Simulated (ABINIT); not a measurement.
A series of runs on SiO2 (P3_221).

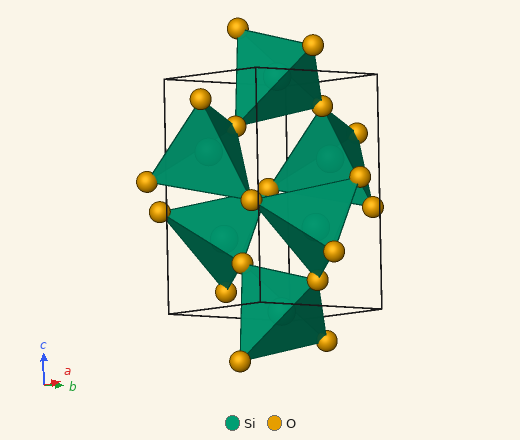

The structure (silicon teal, oxygen orange). Some periodic images of atoms are drawn too.

```xyz
9
Lattice="4.9164 0.0000 0.0000 -2.4582 4.2577 0.0000 0.0000 0.0000 5.4084" Properties=species:S:1:pos:R:3 pbc="T T T"
Si    2.3094    0.0000    3.6056
Si   -1.1547    2.0000    1.8028
Si    1.3035    2.2577    0.0000
O     1.3754    1.1393    4.2487
O     3.2420    0.6215    2.4459
O     2.7571    2.4970    0.6431
O     0.2990    1.7607    1.1597
O    -1.0828    3.1184    2.9625
O     0.7839    3.6362    4.7653
```

The cell and positions come from the Crystallography Open Database and are kept as given unless a step says otherwise.

G0W0 on PBE (3×3×2 mesh, Godby-Needs plasmon pole), bands and screening cutoff raised together. Program: ABINIT 10.8.3.

```
                             run  1000 / bands  G0W0 gap (eV)
532 bands, screening to 274.8 eV          1.88          8.782
374 bands, screening to 214.4 eV         2.674          8.720
177 bands, screening to 123.5 eV          5.65          8.561
 124 bands, screening to 93.3 eV         8.065          8.503
  87 bands, screening to 68.6 eV         11.49          8.553
```

**Question.** Fit the values against 1000 / bands by a straight line and predict the withheld run, 260 bands, screening to 164.9 eV (1000 / bands = 3.846). How good is the prediction?

Least squares: the means are x = 5.952 and y = 8.624 eV; Σ(x − x̄)(y − ȳ) = -1.588 and Σ(x − x̄)² = 62.6, so the slope is -0.02537.

G0W0: 8.775 −0.0254 x eV, with an r.m.s. residual of 0.059 eV. It predicts 8.677 eV; the run gave 8.648 eV, a miss of −0.029 eV, 10 % of the range of the series. The form holds roughly.

With all rows in place the slope between neighbours lies between -0.07808 and +0.01458, so the series is no line and its intercept is not to be trusted.

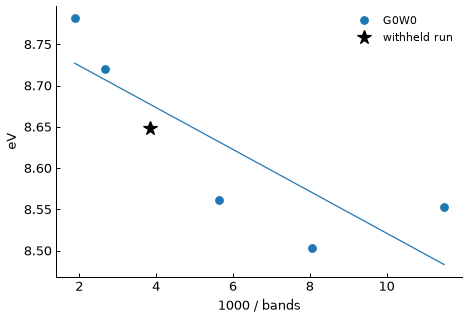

The fit and the withheld run.

Limits: not at the basis limit; coarse k mesh.

Measured cost of this study's runs, whether or not they are used above (ABINIT, PBE, SiO2, 9 atoms, cutoff 36 Ha), all on 4 MPI ranks of Arm Neoverse V1, shared host:

| run | k-mesh | bands | screening cutoff | frequencies | wall time |
| --- | --- | --- | --- | --- | --- |
| SCF | 6×6×4 | – | – | – | 83 s |
| states at fixed density | 3×3×2 | 584 | – | – | 16 min |
| screening | 3×3×2 | 87 | 2.5 Ha | plasmon pole | 34 s |
| G0W0 self-energy | 3×3×2 | 87 | 2.5 Ha | plasmon pole | 6.8 s |
| screening | 3×3×2 | 124 | 3.4 Ha | plasmon pole | 58 s |
| G0W0 self-energy | 3×3×2 | 124 | 3.4 Ha | plasmon pole | 12 s |
| screening | 3×3×2 | 177 | 4.5 Ha | plasmon pole | 2.1 min |
| G0W0 self-energy | 3×3×2 | 177 | 4.5 Ha | plasmon pole | 34 s |
| screening | 3×3×2 | 260 | 6.1 Ha | plasmon pole | 4 min |
| G0W0 self-energy | 3×3×2 | 260 | 6.1 Ha | plasmon pole | 1.7 min |
| screening | 3×3×2 | 374 | 7.9 Ha | plasmon pole | 7.6 min |
| G0W0 self-energy | 3×3×2 | 374 | 7.9 Ha | plasmon pole | 4.7 min |
| screening | 3×3×2 | 532 | 10.1 Ha | plasmon pole | 17 min |
| G0W0 self-energy | 3×3×2 | 532 | 10.1 Ha | plasmon pole | 14 min |

Each time is that of one step. Some steps read the files of earlier runs, which need not all be listed here.

[Paths, hosts, dates, memory and timing lines, banners, echoed tables and standing remarks are left out of the program output.]

[Logs are printed without paths, hosts, clocks, repeated set-up lines and the standing remarks that a program may print on its own settings, such as how far it seeks lower states.]

[Runs of the session that timed out or met a known fault of the program may be left out.]

[Hosts, paths, dates, database ids (printed as entryN), source tags and the programs' standing remarks are cut or masked in the printed files.]

[G0W0 gaps are taken among the corrected bands and points alone; a level outside them can change the order at an edge.]

[Where the unnamed code stands beside ABINIT at settings called matched, ABINIT's density can come from a denser mesh and the files from another edition; pairs whose starting gaps differed by over 0.03 eV were left out, so agreement reads better than it is.]
